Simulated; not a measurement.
## Run report: Zr3SiO8, geometry relaxation (part 1 of 2)

Zr3SiO8 (P-4m2, 12 atoms in the cell), computed with DFT PBE, scalar-relativistic, plane waves, PAW, no spin polarisation.

The structure was made by a generator, so it may or may not be a known phase. Figures and captions count atoms from 1; the log counts them from 0 in places.

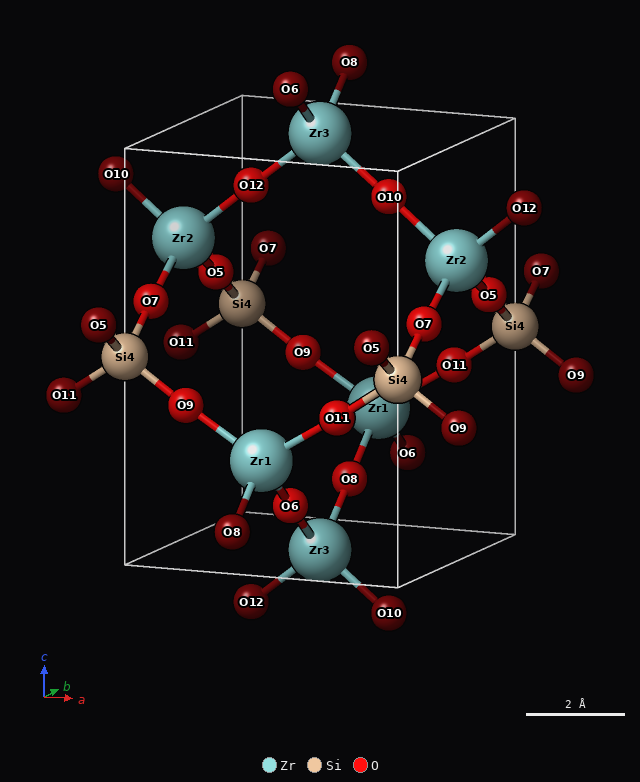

The input geometry (ball-and-stick view of the cell of the calculation, seen slightly off an axis; neighbours outside the cell are drawn fainter; atoms are numbered from 1 in the order of the input). Near neighbours in the crystal (not all of them lie inside the picture): Zr has 4 O at 1.95 to 1.98 Å; Si has 4 O at 1.64 Å; O has 1 Si at 1.64 Å and 1 Zr at 1.98 Å; O has 2 Zr at 1.95 to 1.96 Å.

Results in brief:

```json
{"quantity": "outcome", "value": "converged"}
{"quantity": "space group (tolerance 0.01 Å)", "value": "P-4m2 (115)"}
{"quantity": "electrons treated", "value": "88"}
{"quantity": "free energy", "value": "−17744.0856 eV"}
{"quantity": "Fermi energy", "value": "−0.280 eV"}
{"quantity": "gap on the k-point mesh", "value": "4.53 eV"}
{"quantity": "pressure", "value": "0.00 GPa"}
{"quantity": "final volume", "value": "326.31 Å³"}
{"quantity": "largest force (length of the vector) at the end", "value": "0.001 eV/Å"}
{"quantity": "final cell", "value": "a = 6.110 Å, b = 6.110 Å, c = 8.741 Å, α = 90.00°, β = 90.00°, γ = 90.00°"}
{"quantity": "hardware", "value": "1 thread of AMD EPYC (Zen 5), 192 GiB of memory available, shared host"}
{"quantity": "wall time", "value": "50 s"}
{"quantity": "peak memory", "value": "0.66 GiB"}
```

Remarks:

The program warns: the exchange-correlation potential is rough where the density is thin.

The input:
```yaml
crystal:
  lattice:
    - [6.1127082401, 0.0, 0.0]
    - [0.0, 6.1127082401, 0.0]
    - [0.0, 0.0, 8.7322477439]
  atoms:
    - { symbol: Zr, position: [0.5, 0.0, 0.2778983734] }
    - { symbol: Zr, position: [0.0, 0.5, 0.7221016266] }
    - { symbol: Zr, position: [0.5, 0.5, 0.0] }
    - { symbol: Si, position: [0.0, 0.0, 0.5] }
    - { symbol: O, position: [0.0, 0.7766374607, 0.6046498115] }
    - { symbol: O, position: [0.5, 0.2478812356, 0.1381697641] }
    - { symbol: O, position: [0.0, 0.2233625393, 0.6046498115] }
    - { symbol: O, position: [0.5, 0.7521187644, 0.1381697641] }
    - { symbol: O, position: [0.2233625393, 0.0, 0.3953501885] }
    - { symbol: O, position: [0.7521187644, 0.5, 0.8618302359] }
    - { symbol: O, position: [0.7766374607, 0.0, 0.3953501885] }
    - { symbol: O, position: [0.2478812356, 0.5, 0.8618302359] }
basis:
  ecutwfc: 420
kpoints:
  mp_grid: { grid: [4, 4, 4] }
hamiltonian:
  xc: pbe
scf:
  occupations: { method: fixed }
output:
  forces: true
  stress: true
  eigenvalues: true
  write_density: true
  write_potential: true
  elf: true
  volumetric_format: npy
relax:
  adjacent_minimum: "off"
  f_tol: 0.001
  max_steps: 60
  cell: { stress_tol: 0.01 }
```

Command:
```bash
dft run input.yaml --threads 1 --pin off --max-ram 2560MiB --backend cpu --events-out ev --progress --plain --runs-dir out
```

The program's output:
```
Engine: dft, x86_64-unknown-linux-gnu
Pseudopotentials: kind: paw
Pseudopotential: Zr, paw, valence charge 12, recommended cutoff 420 eV (normal), Zr.paw
Pseudopotential: Si, paw, valence charge 4, recommended cutoff 420 eV (normal), Si.paw
Pseudopotential: O, paw, valence charge 6, recommended cutoff 420 eV (normal), O.paw
Functional definition: PBE
  parameter kappa = 0.804
  parameter beta = 0.06672455060314922
  exchange = pbe_x(kappa = kappa, mu = beta*pi^2/3)
  correlation = pbe_c(beta = beta)
Crystal: 12 atoms, lattice volume = 326.282 Å³
Basis set: ecut = 420 eV, 6345 PW (Γ), exchange–correlation on 90×90×120 points (8 copies of the dense FFT grid, shifted against one another)
Bands: 56, of which v1, the nominal top of the filled ones, is band 44 counted from 1 (43 counted from 0)
Symmetry: 8 space group operations
Space group: P-4m2 (ITA 115), of the structure as read, at distance tolerance 6.9e-5 Å
k-points: 18 of 64 (time reversal used)
Non-local potential: Zr, projectors of the file, l = 0: 3, l = 1: 2, l = 2: 2, l = 3: 2
Non-local potential: Si, projectors of the file, l = 0: 2, l = 1: 2, l = 2: 2
Non-local potential: O, projectors of the file, l = 0: 2, l = 1: 2, l = 2: 1
PAW form: soft (Blöchl's): semilocal exchange-correlation on the pseudo side does not see the compensation charge
PAW one-centre angular grid: Zr, 590 points (default); XC on 64 Gauss nodes
PAW one-centre angular grid: Si, 110 points (default); XC on 64 Gauss nodes
PAW one-centre angular grid: O, 110 points (default); XC on 64 Gauss nodes
Initial density: superposition of atomic densities (neutral atoms: chi_scale 0, normalization atom), corrected by the library's trained network
Initial wavefunctions: pseudopotential atomic-orbital guess
Functional: x = pbe(κ = 0.804, μ = 0.2195149727645171), c = pbe(β = 0.06672455060314922)
SCF iter   1: F=—  HF=-17744.079996 eV  |F-HF|=—  |Δ(HF+E_count)|=         —  Δρ=2.07e-3  dr2=2.21e-2  ethr=1.77e-3  ⟨swp⟩=4.9  Hψ=3544  notcnv=0  defer=172
preconditioner: auto → Resta (q_TF=auto, 2.193 Å⁻¹)  ε∞=3.1  [insulator: Δε(μ)=4.495 eV  Ē_g=11.462 eV  n_scr=58 (ndim 8)  ℏωp=16.4 eV  f_vac=0.428  ε∞_Penn≈3.1]
SCF iter   2: F=—  HF=-17744.082708 eV  |F-HF|=—  |Δ(HF+E_count)|=   2.71e-3  Δρ=1.08e-3  dr2=3.94e-3  ethr=2.51e-5  ⟨swp⟩=2.8  Hψ=1782  notcnv=0  defer=179
SCF iter   3: F=—  HF=-17744.085210 eV  |F-HF|=—  |Δ(HF+E_count)|=   2.50e-3  Δρ=5.64e-4  dr2=1.26e-3  ethr=4.47e-6  ⟨swp⟩=2.0  Hψ=1456  notcnv=0  defer=177
SCF iter   4: F=—  HF=-17744.085817 eV  |F-HF|=—  |Δ(HF+E_count)|=   6.07e-4  Δρ=1.99e-4  dr2=2.08e-4  ethr=1.43e-6  ⟨swp⟩=2.0  Hψ=1504  notcnv=0  defer=177
SCF iter   5: F=—  HF=-17744.085801 eV  |F-HF|=—  |Δ(HF+E_count)|=   1.58e-5  Δρ=6.89e-5  dr2=2.10e-5  ethr=2.36e-7  ⟨swp⟩=2.0  Hψ=1385  notcnv=0  defer=172
SCF iter   6: F=—  HF=-17744.085658 eV  |F-HF|=—  |Δ(HF+E_count)|=   1.43e-4  Δρ=2.24e-5  dr2=2.87e-6  ethr=2.39e-8  ⟨swp⟩=2.0  Hψ=1269  notcnv=0  defer=162
SCF iter   7: F=—  HF=-17744.085653 eV  |F-HF|=—  |Δ(HF+E_count)|=   5.83e-6  Δρ=1.91e-5  dr2=1.10e-6  ethr=3.26e-9  ⟨swp⟩=2.0  Hψ=1386  notcnv=0  defer=163
SCF iter   8: F=—  HF=-17744.085652 eV  |F-HF|=—  |Δ(HF+E_count)|=   5.70e-7  Δρ=6.85e-6  dr2=1.26e-7  ethr=1.25e-9  ⟨swp⟩=2.0  Hψ=1387  notcnv=0  defer=163
SCF iter   9: F=-17744.085652 eV  HF=-17744.085652 eV  |F-HF|=3.12e-8  |Δ(HF+E_count)|=   1.86e-7  Δρ=1.36e-6  dr2=6.42e-9  ethr=1.14e-10  ⟨swp⟩=17.4  Hψ=7532  notcnv=0
SCF 1 converged in 9 iterations: F = -17744.085652 eV  dr2 = 6.42e-9
  greatest PAW one-centre occupation: 0.996 electrons in one spin orbital (limit 2), on the Zr atom at site 2 (counted from 0), in its partial waves of l = 0
relax step   1: F+E_penalty+E_count = -17744.08565187 eV  Δ(F+E_penalty+E_count) = +0.000e0 eV  max|allowed force component| = 8.354e-3 eV/Å  Δτ_max = 0.0000 Å  P = +0.004 GPa  Ω = 326.282 Å³  (9 SCF iters, dr2 threshold 1.00e-7 eV, accepted)
Crystal: 12 atoms, lattice volume = 326.278 Å³
Initial density: handed on by an earlier stage of this run
Initial wavefunctions: those handed on with the density
iter 1 solved again at ethr=4.56e-9 eV; its pass at ethr=3.10e-3 eV (dr2=4.01e-6 eV) is discarded
SCF iter   1: F=—  HF=-17744.085653 eV  |F-HF|=—  |Δ(HF+E_count)|=         —  Δρ=4.16e-5  dr2=4.12e-6  ethr=4.56e-9  ⟨swp⟩=3.0  Hψ=4041  notcnv=0  defer=120
preconditioner: auto → Resta (q_TF=auto, 2.193 Å⁻¹)  ε∞=3.1  [insulator: Δε(μ)=4.531 eV  Ē_g=11.480 eV  n_scr=58 (ndim 8)  ℏωp=16.4 eV  f_vac=0.431  ε∞_Penn≈3.1]
SCF iter   2: F=—  HF=-17744.085689 eV  |F-HF|=—  |Δ(HF+E_count)|=   3.68e-5  Δρ=2.16e-5  dr2=9.54e-7  ethr=4.56e-9  ⟨swp⟩=2.0  Hψ=1320  notcnv=0  defer=120
SCF iter   3: F=—  HF=-17744.085690 eV  |F-HF|=—  |Δ(HF+E_count)|=   3.24e-7  Δρ=1.14e-5  dr2=3.58e-7  ethr=1.08e-9  ⟨swp⟩=2.0  Hψ=1464  notcnv=0  defer=120
SCF iter   4: F=—  HF=-17744.085690 eV  |F-HF|=—  |Δ(HF+E_count)|=   4.84e-8  Δρ=2.44e-6  dr2=2.66e-8  ethr=4.07e-10  ⟨swp⟩=2.0  Hψ=1320  notcnv=0  defer=120
SCF iter   5: F=—  HF=-17744.085690 eV  |F-HF|=—  |Δ(HF+E_count)|=   1.20e-8  Δρ=2.05e-6  dr2=1.23e-8  ethr=3.03e-11  ⟨swp⟩=2.0  Hψ=1393  notcnv=0  defer=120
SCF iter   6: F=-17744.085690 eV  HF=-17744.085690 eV  |F-HF|=4.26e-10  |Δ(HF+E_count)|=   2.08e-9  Δρ=4.63e-7  dr2=7.97e-10  ethr=4.96e-12  ⟨swp⟩=10.3  Hψ=7014  notcnv=0
SCF 2 converged in 6 iterations: F = -17744.085690 eV  dr2 = 7.97e-10
relax step   2: F+E_penalty+E_count = -17744.08568984 eV  Δ(F+E_penalty+E_count) = -3.797e-5 eV  max|allowed force component| = 5.170e-3 eV/Å  Δτ_max = 0.0003 Å  P = +0.005 GPa  Ω = 326.278 Å³  energy of the carried Pulay correction = +9.011e-6 eV  (6 SCF iters, dr2 threshold 4.36e-9 eV, accepted)
Crystal: 12 atoms, lattice volume = 326.306 Å³
iter 1 solved again at ethr=5.40e-9 eV; its pass at ethr=3.10e-3 eV (dr2=4.75e-6 eV) is discarded
SCF iter   1: F=—  HF=-17744.085610 eV  |F-HF|=—  |Δ(HF+E_count)|=         —  Δρ=4.77e-5  dr2=5.12e-6  ethr=5.40e-9  ⟨swp⟩=3.0  Hψ=3952  notcnv=0  defer=123
preconditioner: auto → Resta (q_TF=auto, 2.193 Å⁻¹)  ε∞=3.1  [insulator: Δε(μ)=4.529 eV  Ē_g=11.480 eV  n_scr=58 (ndim 8)  ℏωp=16.4 eV  f_vac=0.431  ε∞_Penn≈3.1]
SCF iter   2: F=—  HF=-17744.085647 eV  |F-HF|=—  |Δ(HF+E_count)|=   3.78e-5  Δρ=2.49e-5  dr2=1.32e-6  ethr=5.40e-9  ⟨swp⟩=2.0  Hψ=1408  notcnv=0  defer=122
SCF iter   3: F=—  HF=-17744.085648 eV  |F-HF|=—  |Δ(HF+E_count)|=   4.93e-7  Δρ=1.35e-5  dr2=5.15e-7  ethr=1.49e-9  ⟨swp⟩=2.0  Hψ=1464  notcnv=0  defer=123
SCF iter   4: F=—  HF=-17744.085648 eV  |F-HF|=—  |Δ(HF+E_count)|=   5.92e-9  Δρ=2.27e-6  dr2=2.31e-8  ethr=5.86e-10  ⟨swp⟩=2.0  Hψ=1464  notcnv=0  defer=123
SCF iter   5: F=—  HF=-17744.085648 eV  |F-HF|=—  |Δ(HF+E_count)|=   1.19e-8  Δρ=7.33e-7  dr2=2.95e-9  ethr=2.62e-11  ⟨swp⟩=2.0  Hψ=1313  notcnv=0  defer=123
SCF iter   6: F=-17744.085648 eV  HF=-17744.085648 eV  |F-HF|=8.08e-10  |Δ(HF+E_count)|=  1.67e-10  Δρ=5.01e-7  dr2=8.26e-10  ethr=1.90e-12  ⟨swp⟩=11.9  Hψ=6572  notcnv=0
SCF 3 converged in 6 iterations: F = -17744.085648 eV  dr2 = 8.26e-10
relax step   3: F+E_penalty+E_count = -17744.08564801 eV  Δ(F+E_penalty+E_count) = +4.183e-5 eV  max|allowed force component| = 9.208e-4 eV/Å  Δτ_max = 0.0003 Å  P = -0.004 GPa  Ω = 326.306 Å³  energy of the carried Pulay correction = -4.690e-5 eV  (6 SCF iters, dr2 threshold 1.67e-9 eV, accepted)
Initial wavefunctions: pseudopotential atomic-orbital guess (no wavefunctions were taken with the density)
iter 1 solved again at ethr=1.58e-7 eV; its pass at ethr=3.10e-3 eV (dr2=1.39e-4 eV) is discarded
SCF iter   1: F=—  HF=-17744.085671 eV  |F-HF|=—  |Δ(HF+E_count)|=         —  Δρ=5.25e-6  dr2=1.30e-8  ethr=1.58e-7  ⟨swp⟩=3.3  Hψ=6341  notcnv=0  defer=179
eigensolver tolerance schedule: the retry pair's looser diagonalisation over-reported the residual by 10712.06 of it (diagonalisation noise at 1.20 of the residual, at the tolerance the schedule requests for it); recorded, not acted on — ethr = c·dr2/N_el stays at c = 1.0e-1
preconditioner: auto → Resta (q_TF=auto, 2.193 Å⁻¹)  ε∞=3.0  [insulator: Δε(μ)=4.530 eV  Ē_g=11.492 eV  n_scr=58 (ndim 8)  ℏωp=16.4 eV  f_vac=0.431  ε∞_Penn≈3.0]
SCF iter   2: F=—  HF=-17744.085563 eV  |F-HF|=—  |Δ(HF+E_count)|=   1.08e-4  Δρ=2.69e-6  dr2=4.16e-9  ethr=1.47e-11  ⟨swp⟩=3.0  Hψ=2356  notcnv=0  defer=176
SCF iter   3: F=—  HF=-17744.085563 eV  |F-HF|=—  |Δ(HF+E_count)|=   8.92e-9  Δρ=1.19e-6  dr2=1.09e-9  ethr=4.73e-12  ⟨swp⟩=2.1  Hψ=1363  notcnv=0  defer=176
SCF iter   4: F=—  HF=-17744.085563 eV  |F-HF|=—  |Δ(HF+E_count)|=   2.15e-9  Δρ=2.38e-7  dr2=1.03e-10  ethr=1.24e-12  ⟨swp⟩=2.0  Hψ=1464  notcnv=0  defer=176
SCF iter   5: F=—  HF=-17744.085563 eV  |F-HF|=—  |Δ(HF+E_count)|=  2.91e-11  Δρ=7.23e-8  dr2=1.49e-11  ethr=1.00e-12  ⟨swp⟩=1.2  Hψ=891  notcnv=0  defer=176
SCF iter   6: F=-17744.085563 eV  HF=-17744.085563 eV  |F-HF|=3.64e-12  |Δ(HF+E_count)|=  3.64e-12  Δρ=3.95e-8  dr2=4.79e-12  ethr=1.00e-12  ⟨swp⟩=14.4  Hψ=5727  notcnv=0
SCF 4 converged in 6 iterations: F = -17744.085563 eV  dr2 = 4.79e-12
relax step   4: F+E_penalty+E_count = -17744.08556271 eV  Δ(F+E_penalty+E_count) = +8.530e-5 eV  max|allowed force component| = 9.069e-4 eV/Å  Δτ_max = 0.0000 Å  P = -0.004 GPa  Ω = 326.306 Å³  stress off target by 6.46e-3 GPa  SCF on the basis re-selected at this cell (its energy is not comparable with the rows above)  (6 SCF iters)
```

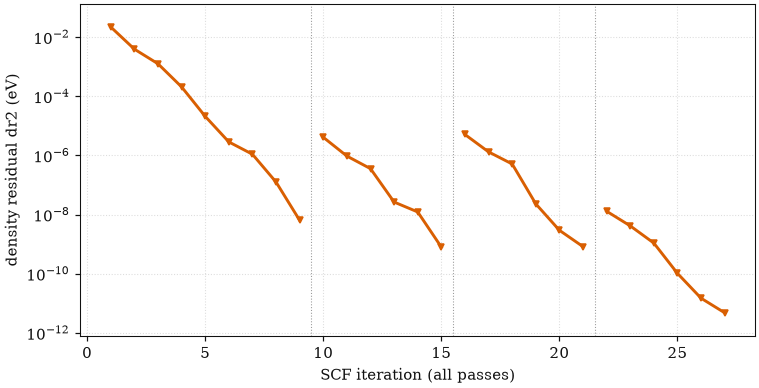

Convergence of the self-consistent field: density residual dr2 against the SCF iteration. The dotted lines part the SCF passes of the relaxation: geometry steps, rejected trials and re-solves on a re-selected basis. The passes take 9, 6, 6 and 6 iterations.

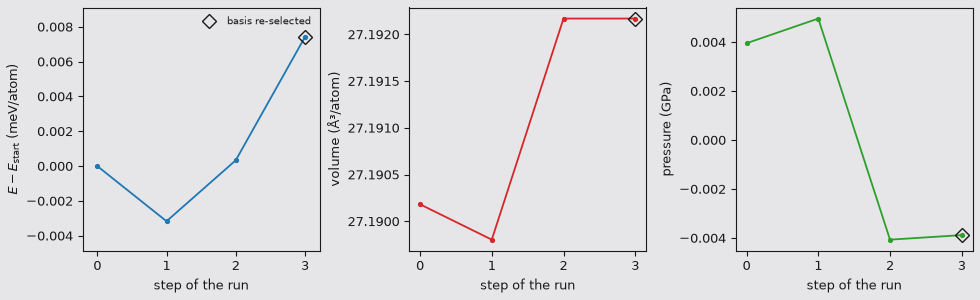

Progress of the relaxation, step by step (the first geometry is step 0 here and step 1 in the log). After 2 geometry steps the energy has risen by next to nothing (0.0 meV per atom). Largest force component: 0.0084 eV/Å at the start, 0.00091 eV/Å at the end. Pressure: 0.00 GPa at the start and 0.00 GPa at the end. The atoms keep their places relative to the cell (all moves are under 0.005 Å). The space group stays P-4m2 (No. 115). A last SCF at the same geometry on a re-selected plane-wave basis shifts the energy by +0.0 meV per atom.
